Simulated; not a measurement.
## C$_{6}$H$_{8}$AsCu: geometry relaxation

The run: geometry relaxation of C$_{6}$H$_{8}$AsCu (Cu(AsH3)Ph). Method and program: RKS r2SCAN-D4/def2-SVP.

The geometry: GFN2-xTB start. Figures and captions count atoms from 1; the log counts them from 0 in places.

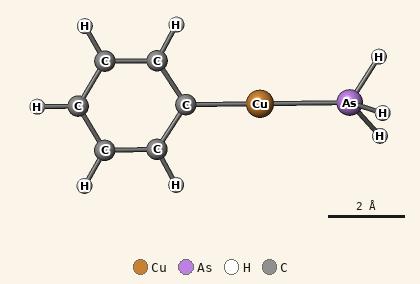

The input geometry (ball-and-stick view, seen at a tilt). Sticks mark near contacts. Bond lengths as drawn: As–Cu 2.37 Å, As–H 1.48 Å, C–C 1.38 to 1.41 Å, C–Cu 1.96 Å and C–H 1.08 to 1.09 Å.

**Input**
```yaml
crystal:
  periodic: [false, false, false]
  atoms:
    - {symbol: Cu, position_ang: [-0.020290, -0.067430, 1.757500]}
    - {symbol: As, position_ang: [-0.032610, -0.075070, 4.128540]}
    - {symbol: H, position_ang: [-0.993260, -0.826250, 4.971280]}
    - {symbol: H, position_ang: [-0.220300, 1.174830, 4.904660]}
    - {symbol: H, position_ang: [1.129910, -0.495710, 4.947450]}
    - {symbol: C, position_ang: [-0.000360, -0.018570, -0.204210]}
    - {symbol: C, position_ang: [-1.172980, -0.084450, -0.978440]}
    - {symbol: C, position_ang: [-1.170930, -0.048860, -2.362050]}
    - {symbol: C, position_ang: [0.021330, 0.056780, -3.054280]}
    - {symbol: C, position_ang: [1.202820, 0.126250, -2.339320]}
    - {symbol: C, position_ang: [1.183720, 0.089270, -0.955690]}
    - {symbol: H, position_ang: [-2.131880, -0.168350, -0.477490]}
    - {symbol: H, position_ang: [-2.106720, -0.104120, -2.903450]}
    - {symbol: H, position_ang: [0.029800, 0.084910, -4.135540]}
    - {symbol: H, position_ang: [2.146760, 0.210090, -2.862550]}
    - {symbol: H, position_ang: [2.134980, 0.146680, -0.436420]}
basis:
  gaussian: {orbitals: def2-SVP}
hamiltonian: {xc: r2scan, dispersion: d4}
scf: {lower_state_search: "off"}
output: {orbitals: {seedname: orbitals}}
relax: {f_tol: 0.02, max_steps: 100}
```

Hardware: 2 CPU threads and a GPU, shared host.

Run as:
```bash
dft run in.yaml --threads 2 --pin off --events-out ev --progress --plain --max-ram 32768MiB --backend cuda --devices 0, --max-vram 18GiB
```

**Output**
```
Functional definition: r2SCAN
  name "r2SCAN"
  cite "Furness, Kaplan, Ning, Perdew & Sun, J. Phys. Chem. Lett. 11, 8208 (2020) doi:10.1021/acs.jpclett.0c02405"
  cite "Furness, Kaplan, Ning, Perdew & Sun, J. Phys. Chem. Lett. 11, 9248 (2020) doi:10.1021/acs.jpclett.0c03077"
  parent r2scan
  parameter k0 = 0.174
  parameter k1 = 0.065
  parameter a1 = 4.9479
  exchange = r2scan_x(k0 = k0, k1 = k1, a1 = a1)
  correlation = r2scan_c
these checks for a lower state are left out or cut short: stability, starts, cluster_reference, orbital_swaps, neighbouring_geometries, increment
2159 factors; their error is unknown
mean field evaluation 1: about -111798.7243 eV, gradient 7.0e1 eV
mean field evaluation 2: about -111342.2296 eV, gradient 4.5e2 eV
mean field evaluation 4: about -111810.1817 eV, gradient 3.0e1 eV
mean field evaluation 8: about -111811.5773 eV, gradient 4.2e-1 eV
mean field evaluation 16: about -111811.4585 eV, gradient 1.4e-2 eV
mean field -111811.45850145 eV, -4108.9953113996 hartree, gradient 3.0e-6 eV, S^2 0.000000; 0 other end points of the search recorded, 0 dependent functions left out
the calculation of the forces begins
reference -111811.45852056 eV, -4108.9953121021 hartree; 53, 53 occupied and 134, 134 virtual orbitals, 2159 factors
relax step   1: F+E_penalty+E_count = -111811.57873066 eV  Δ(F+E_penalty+E_count) = +0.000e0 eV  max|allowed force component| = 9.567e-1 eV/Å  Δτ_max = 0.0000 Å  (23 SCF iters, accepted)
these checks for a lower state are left out or cut short: stability, starts, cluster_reference, orbital_swaps, neighbouring_geometries, increment
2159 factors; their error is unknown
mean field evaluation 32: about -111811.6026 eV, gradient 2.3e-3 eV
mean field -111811.60263510 eV, -4109.0006082136 hartree, gradient 2.3e-6 eV, S^2 0.000000; 0 other end points of the search recorded, 0 dependent functions left out
the calculation of the forces begins
reference -111811.60265429 eV, -4109.0006089188 hartree; 53, 53 occupied and 134, 134 virtual orbitals, 2159 factors
relax step   2: F+E_penalty+E_count = -111811.72381367 eV  Δ(F+E_penalty+E_count) = -1.451e-1 eV  max|allowed force component| = 4.762e-1 eV/Å  Δτ_max = 0.1559 Å  (22 SCF iters, accepted)
these checks for a lower state are left out or cut short: stability, starts, cluster_reference, orbital_swaps, neighbouring_geometries, increment
2159 factors; their error is unknown
mean field -111811.62249005 eV, -4109.0013378696 hartree, gradient 2.4e-6 eV, S^2 0.000000; 0 other end points of the search recorded, 0 dependent functions left out
the calculation of the forces begins
reference -111811.62250911 eV, -4109.0013385701 hartree; 53, 53 occupied and 134, 134 virtual orbitals, 2159 factors
relax step   3: F+E_penalty+E_count = -111811.74426693 eV  Δ(F+E_penalty+E_count) = -2.045e-2 eV  max|allowed force component| = 5.996e-2 eV/Å  Δτ_max = 0.0506 Å  (23 SCF iters, accepted)
these checks for a lower state are left out or cut short: stability, starts, cluster_reference, orbital_swaps, neighbouring_geometries, increment
2159 factors; their error is unknown
mean field -111811.62268352 eV, -4109.0013449794 hartree, gradient 2.4e-6 eV, S^2 0.000000; 0 other end points of the search recorded, 0 dependent functions left out
the calculation of the forces begins
reference -111811.62270258 eV, -4109.0013456798 hartree; 53, 53 occupied and 134, 134 virtual orbitals, 2159 factors
relax step   4: F+E_penalty+E_count = -111811.74450904 eV  Δ(F+E_penalty+E_count) = -2.421e-4 eV  max|allowed force component| = 1.181e-2 eV/Å  Δτ_max = 0.0057 Å  (24 SCF iters, accepted)
```

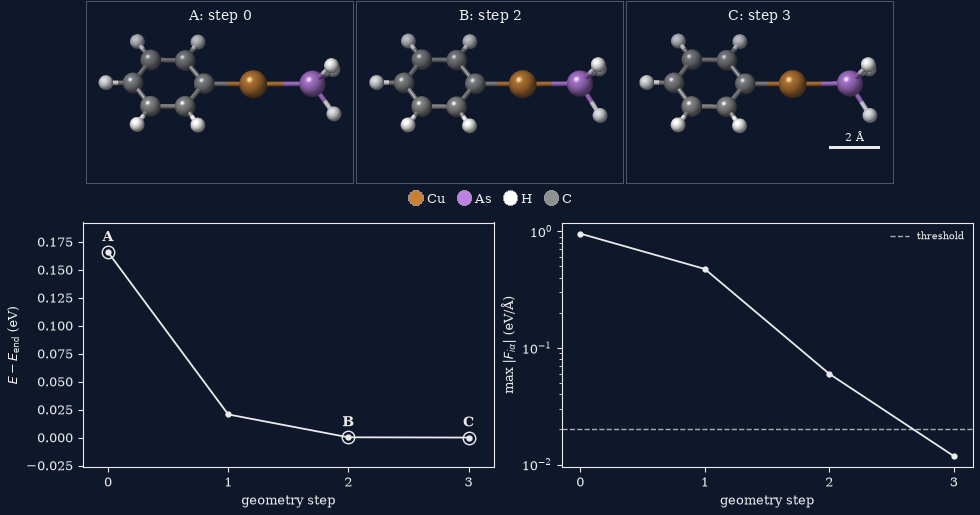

Frames of the relaxation (ball-and-stick view, seen at a tilt) above the curves, on which the letters mark them (the first geometry is step 0 here and step 1 in the log).

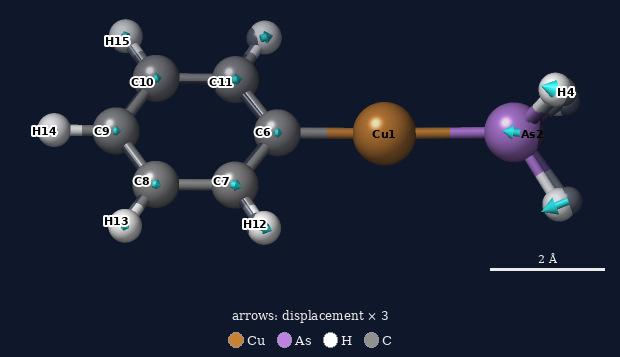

Start (faint) and end (solid) with the displacements as teal arrows, magnified 3 times (ball-and-stick view, seen at a tilt). The two geometries are laid on each other by the best rigid fit. The atom that moves furthest after the best rigid fit is H3 (0.17 Å). Largest moves by element: H 0.17 Å, As 0.10 Å, C 0.07 Å, Cu 0.02 Å. Distances before and after: Cu1–As2 2.371 → 2.290 Å, Cu1–C6 1.962 → 1.892 Å, As2–H3 1.482 → 1.513 Å, C10–C11 1.384 → 1.400 Å. Among the angles that change: H3–As2–H4 92.7° → 96.4°, Cu1–As2–H3 125.0° → 121.4°, H3–As2–H5 92.9° → 96.5°. Over 3 geometry steps the energy falls by 0.166 eV. Largest force component: 0.96 eV/Å at the start, 0.012 eV/Å at the end. (Atoms are counted from 1 in the order of the input.)

```
Total energy: -111811.74452810 eV, -4109.0058226851 hartree
Atom 0 at    -0.019746    -0.063131     1.734737 Å, force     0.002482     0.004543    -0.008509 eV/Å
Atom 1 at    -0.028235    -0.060919     4.025075 Å, force     0.001752     0.008127     0.011525 eV/Å
Atom 2 at    -1.040852    -0.866195     4.809982 Å, force     0.002447    -0.000177    -0.006932 eV/Å
Atom 3 at    -0.227560     1.238747     4.774121 Å, force    -0.000546    -0.005566     0.003057 eV/Å
Atom 4 at     1.189758    -0.516564     4.798530 Å, force    -0.003416    -0.001855    -0.003584 eV/Å
Atom 5 at    -0.002361    -0.022470    -0.157173 Å, force    -0.004224    -0.009489     0.011807 eV/Å
Atom 6 at    -1.192687    -0.090820    -0.915690 Å, force     0.005828     0.008835    -0.004243 eV/Å
Atom 7 at    -1.187565    -0.051483    -2.315147 Å, force    -0.009459    -0.001671     0.001026 eV/Å
Atom 8 at     0.021255     0.057801    -3.009564 Å, force     0.000188    -0.003082     0.007737 eV/Å
Atom 9 at     1.218414     0.126174    -2.290171 Å, force     0.010116     0.000194     0.001433 eV/Å
Atom 10 at     1.200414     0.086033    -0.890850 Å, force    -0.005301     0.004166    -0.003524 eV/Å
Atom 11 at    -2.161465    -0.175648    -0.407775 Å, force     0.000081    -0.001969    -0.001754 eV/Å
Atom 12 at    -2.132664    -0.105719    -2.866984 Å, force     0.004339    -0.000990    -0.003144 eV/Å
Atom 13 at     0.030343     0.089135    -4.103899 Å, force    -0.000254     0.000655     0.000278 eV/Å
Atom 14 at     2.172449     0.211997    -2.822272 Å, force    -0.004272    -0.001349    -0.003419 eV/Å
Atom 15 at     2.160491     0.143064    -0.362930 Å, force     0.000238    -0.000370    -0.001754 eV/Å
Dipole moment:    -0.008498    -0.013196     1.293127 e Å
Checks for a lower state left out: stability, starts, cluster_reference, orbital_swaps, neighbouring_geometries, increment
```

**Trajectory as extended XYZ (Å, eV, eV/Å), 4 frames, from step=1 to step=4**
```
16
Properties=species:S:1:pos:R:3:forces:R:3 step=1 energy=-111811.57873
Cu   -0.0203   -0.0674    1.7575    0.0042   0.0066  -0.4171
As   -0.0326   -0.0751    4.1285    0.0139   0.0300  -0.9567
H    -0.9933   -0.8263    4.9713   -0.5423  -0.4406   0.1489
H    -0.2203    1.1748    4.9047   -0.1001   0.6712   0.1311
H     1.1299   -0.4957    4.9474    0.6362  -0.2428   0.1421
C    -0.0004   -0.0186   -0.2042   -0.0119  -0.0101   0.6686
C    -1.1730   -0.0844   -0.9784   -0.1866  -0.0375   0.7139
C    -1.1709   -0.0489   -2.3620   -0.2322  -0.0136  -0.1670
C     0.0213    0.0568   -3.0543    0.0053   0.0087  -0.2756
C     1.2028    0.1263   -2.3393    0.2318   0.0216  -0.1530
C     1.1837    0.0893   -0.9557    0.1843  -0.0078   0.7135
H    -2.1319   -0.1683   -0.4775   -0.4174  -0.0347   0.1794
H    -2.1067   -0.1041   -2.9034   -0.4183  -0.0250  -0.2217
H     0.0298    0.0849   -4.1355    0.0026   0.0127  -0.4772
H     2.1468    0.2101   -2.8626    0.4218   0.0362  -0.2145
H     2.1350    0.1467   -0.4364    0.4086   0.0252   0.1853
16
Properties=species:S:1:pos:R:3:forces:R:3 step=2 energy=-111811.72381
Cu   -0.0211   -0.0690    1.7543    0.0081   0.0213  -0.2164
As   -0.0297   -0.0652    4.0772    0.0009  -0.0102  -0.4762
H    -1.0554   -0.8779    4.8380    0.0669   0.0552   0.0655
H    -0.2296    1.2555    4.7865    0.0052  -0.0671   0.0916
H     1.2055   -0.5223    4.8216   -0.0718   0.0233   0.0737
C    -0.0016   -0.0198   -0.1695   -0.0099  -0.0243   0.3947
C    -1.1881   -0.0880   -0.9312   -0.0186  -0.0023   0.2122
C    -1.1832   -0.0506   -2.3260   -0.0616  -0.0017  -0.0737
C     0.0213    0.0573   -3.0209    0.0015  -0.0002  -0.0348
C     1.2144    0.1265   -2.3019    0.0619   0.0067  -0.0679
C     1.1969    0.0882   -0.9071    0.0181  -0.0021   0.2125
H    -2.1543   -0.1724   -0.4244   -0.0944  -0.0099   0.0384
H    -2.1267   -0.1057   -2.8734   -0.1027  -0.0064  -0.0721
H     0.0302    0.0870   -4.1119    0.0004   0.0032  -0.1172
H     2.1666    0.2112   -2.8301    0.1039   0.0094  -0.0704
H     2.1548    0.1454   -0.3810    0.0921   0.0050   0.0402
16
Properties=species:S:1:pos:R:3:forces:R:3 step=3 energy=-111811.74427
Cu   -0.0202   -0.0661    1.7363    0.0038   0.0065  -0.0497
As   -0.0285   -0.0625    4.0267   -0.0004   0.0074   0.0392
H    -1.0412   -0.8656    4.8157    0.0133   0.0072  -0.0193
H    -0.2280    1.2393    4.7738    0.0030  -0.0173  -0.0058
H     1.1901   -0.5165    4.8019   -0.0156   0.0035  -0.0136
C    -0.0020   -0.0229   -0.1587   -0.0071   0.0012   0.0600
C    -1.1928   -0.0894   -0.9167    0.0127  -0.0060  -0.0023
C    -1.1876   -0.0508   -2.3162   -0.0079  -0.0008  -0.0078
C     0.0213    0.0576   -3.0116   -0.0001   0.0011   0.0336
C     1.2185    0.1267   -2.2915    0.0086   0.0004  -0.0068
C     1.2007    0.0870   -0.8921   -0.0099  -0.0046  -0.0018
H    -2.1613   -0.1753   -0.4081    0.0058   0.0018  -0.0084
H    -2.1334   -0.1057   -2.8670    0.0091   0.0013  -0.0069
H     0.0303    0.0885   -4.1060   -0.0003  -0.0009   0.0056
H     2.1731    0.2122   -2.8227   -0.0092  -0.0004  -0.0074
H     2.1608    0.1437   -0.3637   -0.0058  -0.0004  -0.0084
16
Properties=species:S:1:pos:R:3:forces:R:3 step=4 energy=-111811.74451
Cu   -0.0197   -0.0631    1.7347    0.0025   0.0045  -0.0085
As   -0.0282   -0.0609    4.0251    0.0018   0.0081   0.0115
H    -1.0409   -0.8662    4.8100    0.0024  -0.0002  -0.0069
H    -0.2276    1.2387    4.7741   -0.0005  -0.0056   0.0031
H     1.1898   -0.5166    4.7985   -0.0034  -0.0019  -0.0036
C    -0.0024   -0.0225   -0.1572   -0.0042  -0.0095   0.0118
C    -1.1927   -0.0908   -0.9157    0.0058   0.0088  -0.0042
C    -1.1876   -0.0515   -2.3151   -0.0095  -0.0017   0.0010
C     0.0213    0.0578   -3.0096    0.0002  -0.0031   0.0077
C     1.2184    0.1262   -2.2902    0.0101   0.0002   0.0014
C     1.2004    0.0860   -0.8909   -0.0053   0.0042  -0.0035
H    -2.1615   -0.1756   -0.4078    0.0001  -0.0020  -0.0018
H    -2.1327   -0.1057   -2.8670    0.0043  -0.0010  -0.0031
H     0.0303    0.0891   -4.1039   -0.0003   0.0007   0.0003
H     2.1724    0.2120   -2.8223   -0.0043  -0.0013  -0.0034
H     2.1605    0.1431   -0.3629    0.0002  -0.0004  -0.0018
```

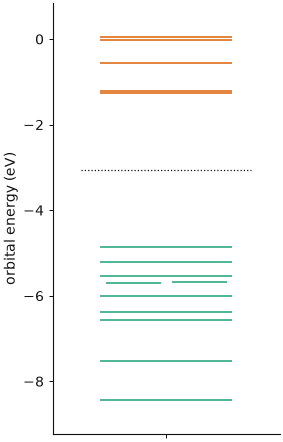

Orbital energies near the frontier; the dotted line parts filled from empty levels, and levels within 0.02 eV of each other stand side by side. Highest filled −4.86 eV, lowest empty −1.26 eV, 3.60 eV apart.

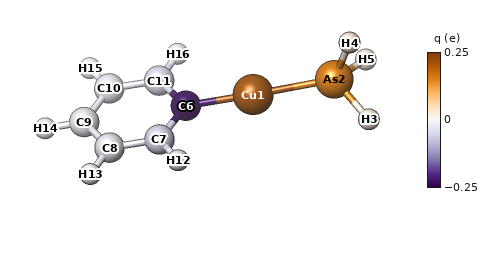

Mulliken charges, as the colour of each atom (ball-and-stick view, seen at a tilt; atoms are numbered from 1 in the order of the input). By element: Cu +0.22, As +0.16, H −0.02 to +0.02 and C −0.24 to −0.02 e.

**Summary**

- outcome: converged
- total energy: −111811.7445 eV
- mean-field energy: −111811.6227 eV
- dispersion energy: −0.1218 eV
- HOMO: −4.86 eV
- LUMO: −1.26 eV
- largest force (length of the vector) at the end: 0.016 eV/Å
- dipole moment: 6.21 D
- wall time: 18 s (CPU time 16 s)
- peak memory: 0.85 GiB

Hardware used: one NVIDIA H100 GPU, with 2 threads of AMD EPYC 7R13. The machine and GPU were shared, and the program was a development build.
